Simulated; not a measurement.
# Charge state 0 of V_Zn-H2 in ZnO (P6_3mc), part 2 of 2

How does the lattice of ZnO (P6_3mc) respond to V_Zn-H2 at charge 0, and which states lie at the filling edge? The model is a cell of 72 host atoms with 1 Zn taken out and 2 H put in.

Plane-wave PAW DFT, r2SCAN; relaxation and single points of a defect supercell.

So far. Step 2 (Geometry, r2SCAN): Neighbours of the added atoms: H72: O42 0.98, H73 1.94, O39 2.39 Å; H73: O11 0.98, H72 1.94, O39 2.39 Å.

## (3) Single point

Level of this step: plane-wave PAW DFT, r2SCAN; single point of a neutral defect supercell on the structure relaxed with r2SCAN; PAW set soft_1.

The relaxed structure is kept and the sampling changed to a 2×2×2 shifted mesh. This run also reports how far each state near the gap is spread.

The sampling is now a 2×2×2 shifted mesh.

q0.point/input.yaml

```yaml
crystal:
  checkpoint: "../q0.relax.run"
  host: checkpoint
basis:
  ecutwfc: 500
  xc_grid: 2
hamiltonian:
  xc: r2scan
  pseudopotentials: { kind: paw, paw: { folder: soft_1 } }
kpoints:
  mp_grid: { grid: [2, 2, 2], shift: [0.5, 0.5, 0.5] }
scf:
  occupations: { method: fermi_dirac, width: 0.01 }
  max_iter: 100
output:
  forces: true
  eigenvalues: true
  charged_corrections:
    epsilon: [5.3, 5.3, 5.34]
    static_epsilon: [10.07, 10.07, 10.93]
    defect_position: [0.444444, 0.555556, 0.500209]
  eigenstates: { localisation: true }
  populations: true
  band_densities: [{ bands: [v1, v1] }, { bands: [c1, c1] }]
  write_density: true
  write_potential: true
  volumetric_format: npy
checkpoint:
  read: "../q0.relax.run"
  write: "../q0.point.run"
  compress: false
  write_wavefunctions: false
  write_every: 100000
```

Command:

```bash
$ dft run input.yaml --threads 4 --pin off --max-ram 15073MiB --backend cpu --events-out ev --progress --plain --runs-dir out
```

Numbers of over 12 decimals in the logs are rounded to 6 here.

What it wrote:

```text
[...]
crystal.checkpoint: the structure is that of <dir>, a `relax` run, at its step 7: its result, under r2scan at a charge of 0 e; 73 atoms read, 0 with a starting moment; crystal.structure_sha256 for this input is
[...]
Crystal: 73 atoms, lattice volume = 850.248 Å³
Basis set: ecut = 500 eV, 21561 PW (Γ), exchange–correlation on 144×144×160 points (8 copies of the dense FFT grid, shifted against one another)
Bands: 392, of which v1, the nominal top of the filled ones, is band 319 counted from 1 (318 counted from 0)
Symmetry: 1 space group operations
[...]
k-points: 4 of 8 (time reversal used)
[...]
Stability of the state it starts from, as read at its close in the unpolarized treatment: not read negative (Ritz values of 1 − χ₀K, real part plus size of imaginary part, from 1.0 to 1.3, by its mixing steps under no symmetry)
[...]
SCF iter   7: F=-136922.767962 eV  HF=-136922.767962 eV  |F-HF|=4.41e-8  |Δ(HF+E_count)|=   1.81e-8  Δρ=3.55e-6  dr2=9.17e-8  dr2_τ=4.70e-9  ethr=1.57e-11  ⟨swp⟩=7.0  Hψ=11782  notcnv=0
SCF 1 converged in 7 iterations: F = -136922.767962 eV  dr2 = 9.17e-8
[...]
SCF converged after 7 iterations
Free energy (F): -136922.767962 eV
[...]
Internal energy: -136922.767962 eV  (E = F + TS)
E sigma→0 (E₀):  -136922.767962 eV
Fermi energy:    7.713276 eV
[...]
--- Forces (eV/Å), atoms counted from 1 ---
  atom   1  Zn    -0.00926488     0.00623809     0.00330863
  atom   2  Zn     0.01022209    -0.00365250     0.00480057
  [... 8 atoms left out ...]
  atom  11  O      0.00974180    -0.00325547     0.00700696
  [... 1 atom left out ...]
  atom  13  Zn    -0.00786110     0.00248992     0.00361077
  [... 16 atoms left out ...]
  atom  30  Zn     0.01004708    -0.00655808     0.00467071
  [... 4 atoms left out ...]
  atom  35  O      0.00113971     0.00054394    -0.00379801
  [... 1 atom left out ...]
  atom  37  Zn    -0.01058310     0.00507694     0.00840369
  [... 1 atom left out ...]
  atom  39  O     -0.00282097     0.00216490    -0.00050356
  [... 2 atoms left out ...]
  atom  42  O      0.00581205    -0.00917504     0.00688832
  [... 18 atoms left out ...]
  atom  61  Zn     0.01119515    -0.00575044     0.00516429
  [... 10 atoms left out ...]
  atom  72  H     -0.00192678     0.00701071    -0.00653542
  atom  73  H     -0.00836487    -0.00157563    -0.00737404
  max |Σ_I F_I| component: 5.96e-3 eV/Å
--- Band table (eV) ---
[...]
[... further k-points left out ...]
--- Löwdin populations: 73 sites ---
  site symbol       q [e]
     0     Zn     10.5177
     1     Zn     10.5186
  [... 8 atoms left out ...]
    10      O      7.0354
  [... 1 atom left out ...]
    12     Zn     10.5193
  [... 16 atoms left out ...]
    29     Zn     10.5219
  [... 4 atoms left out ...]
    34      O      7.2902
  [... 1 atom left out ...]
    36     Zn     10.5211
  [... 1 atom left out ...]
    38      O      7.2861
  [... 2 atoms left out ...]
    41      O      7.0354
  [... 18 atoms left out ...]
    60     Zn     10.5220
  [... 10 atoms left out ...]
    71      H      0.6146
    72      H      0.6146
  spilling = 0.009206 (of n_electrons = 638.000000)
--- Band densities, each state counted as filled ---
  window                                       electrons  max residual (eV)  cut levels
  bands: [v1, v1]                               2.000000            9.0e-10           0
  bands: [c1, c1]                               2.000000             1.4e-4           0
```

Elapsed: 2.9 min, on 4 threads of Arm Neoverse V2, shared host; peak memory 7.3 GiB.

Reading the cycles: dr2 is the Hartree energy of the density residual (eV), the measure of convergence; HF is the Harris–Foulkes estimate of the energy, which meets the free energy F at convergence.

Under r2SCAN at a 2×2×2 shifted mesh the largest force component on this structure is 0.01 eV/Å.

States next to the filling edge at the first k-point, on the run's own zero (eigenstates.tsv). The participation number counts the atoms that a state is spread over, of 73; bands count from 0.

```csv
spin,band,energy (eV),occupation,participation,largest share on,share
both,313,6.286,2.00,49.0,O39,0.06
both,314,6.304,2.00,51.6,O35,0.05
both,315,6.330,2.00,45.4,O35,0.06
both,316,6.374,2.00,36.7,O35,0.10
both,317,6.505,2.00,36.4,O39,0.09
both,318,6.569,2.00,23.8,O35,0.13
both,319,9.349,0.00,71.4,O50,0.02
both,320,10.213,0.00,58.9,O43,0.02
both,321,10.254,0.00,59.6,Zn34,0.02
both,322,10.515,0.00,69.8,O4,0.02
both,323,11.129,0.00,56.9,O16,0.03
```

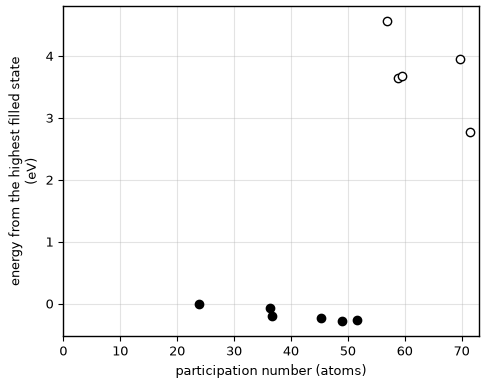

States next to the filling edge at the first k-point: energy against spread. Filled marks are occupied, open marks empty.

Under r2SCAN at the first k-point of a 2×2×2 shifted mesh, the highest filled state is spread over 24 of 73 atoms, and the lowest empty one, 2.78 eV above it, is spread over 71 of 73 atoms.

Valence electrons by atom (Löwdin), nearest atoms first, with the excess over far atoms of the same element, which can also hold differences between inequivalent host sites (the log counts sites from 0):

```csv
atom,distance from the centre (Å),electrons,excess
H73,1.06,0.615,-
H72,1.06,0.615,-
O39,1.94,7.286,-0.030
O35,1.95,7.290,-0.026
O11,2.00,7.035,-0.281
O42,2.00,7.035,-0.281
Zn37,3.07,10.521,0.003
Zn30,3.16,10.522,0.004
```

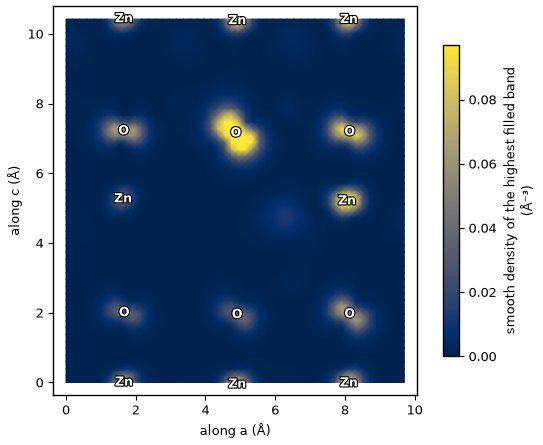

Smooth density of the highest filled band in the ac plane at fractional y = 0.556, through the centre, with atoms of Zn and O within 0.45 Å of it.

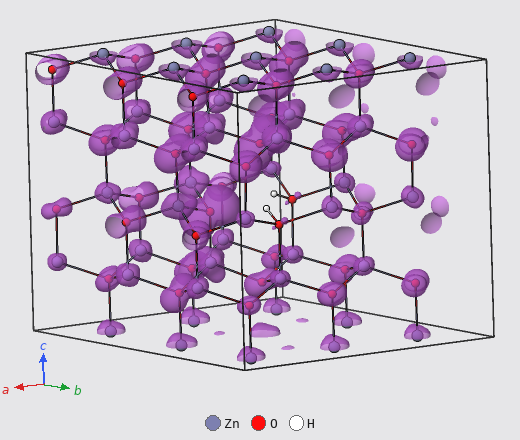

Surface of smooth density of the highest filled band = 0.0083 Å⁻³, which holds about 70 % of the integral of its size.

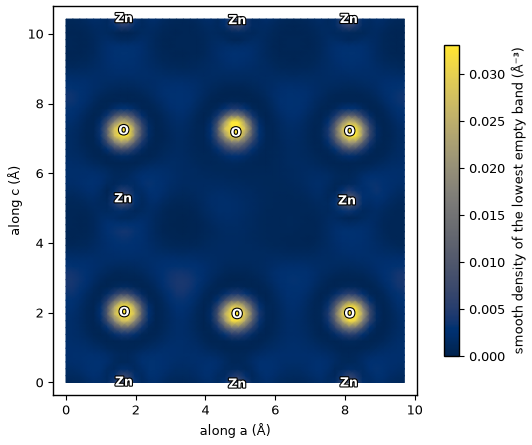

Smooth density of the lowest empty band in the ac plane at fractional y = 0.556, through the centre, with atoms of Zn and O within 0.45 Å of it.

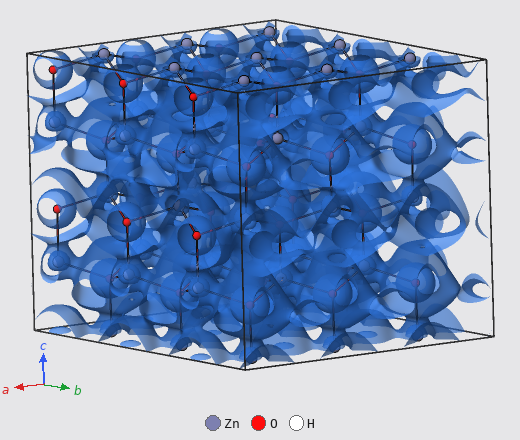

Surface of smooth density of the lowest empty band = 0.002 Å⁻³, which holds about 70 % of the integral of its size.

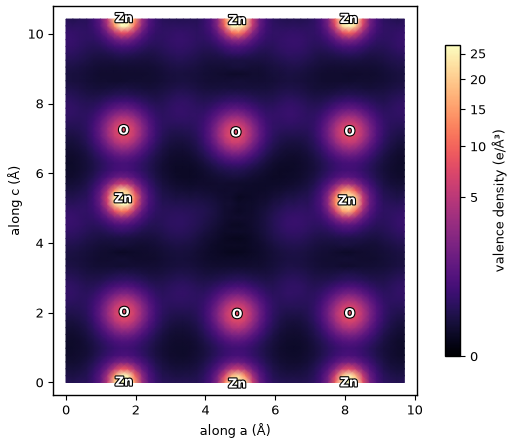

Valence density in the ac plane at fractional y = 0.556, through the centre, with atoms of Zn and O within 0.45 Å of it. It is the smooth field of the valence electrons, not physical close to the nuclei. The colour scale is stretched toward low values.

## (4) Summary of results

```json
{"charge": "0", "total moment": "none, the run has no spin polarisation", "energy gained in the first finished relaxation of this state as set up": "1.68 eV, from the start as set up", "largest displacement from the places given at the start": "0.21 Å", "atoms nearest to the centre": "H 1.06, H 1.06, O 1.94, O 1.95, O 2.00, O 2.00 Å", "highest filled state at the first k-point": "spread over 24 of 73 atoms", "lowest empty state at the first k-point": "2.78 eV above it, spread over 71 of 73 atoms"}
```

In words: At charge 0 the cell relaxes by 1.68 eV from its start (a figure that depends in part on that start) in its first finished relaxation; after the last one (r2SCAN) atoms stand up to 0.21 Å from the places given at the start; at the first k-point the highest filled state is spread over 24 of 73 atoms and the lowest empty one lies 2.78 eV above it. place-levels (r2SCAN) holds charge 0 at 0 μB (lowest) and 2 μB (2.41 eV over the lowest), and puts (+1/0) at 0.00 eV (with band filling) above the valence top, with a gap of 1.23 eV. The energy fell by 1.679 eV from the randomly displaced start; against the sites as typed, H72 ends farthest off, by 0.21 Å, once the mean shift is taken out. Keep in mind: r2SCAN makes the gap too small and tends to spread out bound carriers.

[Logs are printed without paths, hosts, clocks, repeated set-up lines and the standing remarks that a program may print on its own settings, such as how far it seeks lower states.]

[Hosts, paths, dates, database ids (printed as entryN), source tags and the programs' standing remarks are cut or masked in the printed files.]

[A defect's name tells the site on which it was built; relaxed atoms can leave that site.]

[For some hosts the program warned that the k-mesh of the response run may be too coarse for force constants and the static dielectric constant; such warnings are not shown here.]
